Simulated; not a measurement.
# KB₃H₈: what Al Kα photoemission sees of the valence band

KB₃H₈ (space group P2₁/m, No. 11), with a = 5.323 Å, b = 8.128 Å, c = 5.573 Å and β = 94.6°. Calculated with the RPBE functional (a plane-wave cutoff of 420 eV and 6 × 4 × 6 k-points); the density of states was taken on 10 × 6 × 10 k-points. Each shell's density of states is weighted with its atomic cross section and broadened (Gaussian of 0.35 eV, Lorentzian of 0.2 eV growing by 0.05 eV per eV of depth).

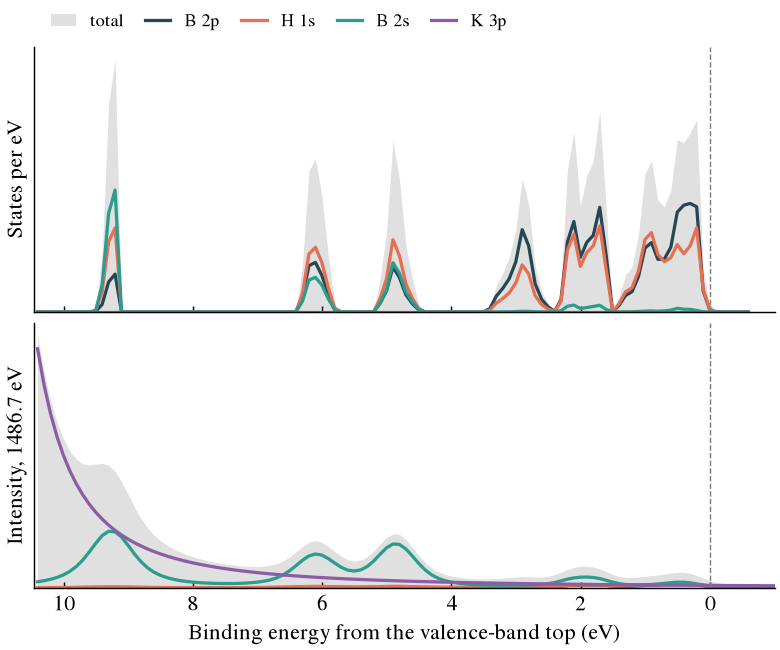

Of the filled states in the plot 12 % are B 2s, but they give 85 % of the intensity that these states yield at 1486.7 eV, since their cross section per electron is the larger one. In the plot the spectrum peaks at 0.5 eV (a mix, B 2s first with 36 %), 1.9 eV (B 2s, 49 %), 4.9 eV (B 2s, 81 %) and 6.1 eV (B 2s, 71 %). Another strong line lies outside the plot: K 3p at 11.5 eV. With the lifetime broadening chosen here, its tail reaches into the plot and counts in the shares.

The levels are Kohn–Sham ones, so measured peaks can lie elsewhere, and satellites and background are missing.

Run time: 2.4 min on 2 threads of AMD EPYC 7R43 (Zen 3), shared host (SCF, bands and DOS, RPBE, KB3H8, 24 atoms, k-mesh 6×4×6, cutoff 420 eV, dense mesh 10×6×10).
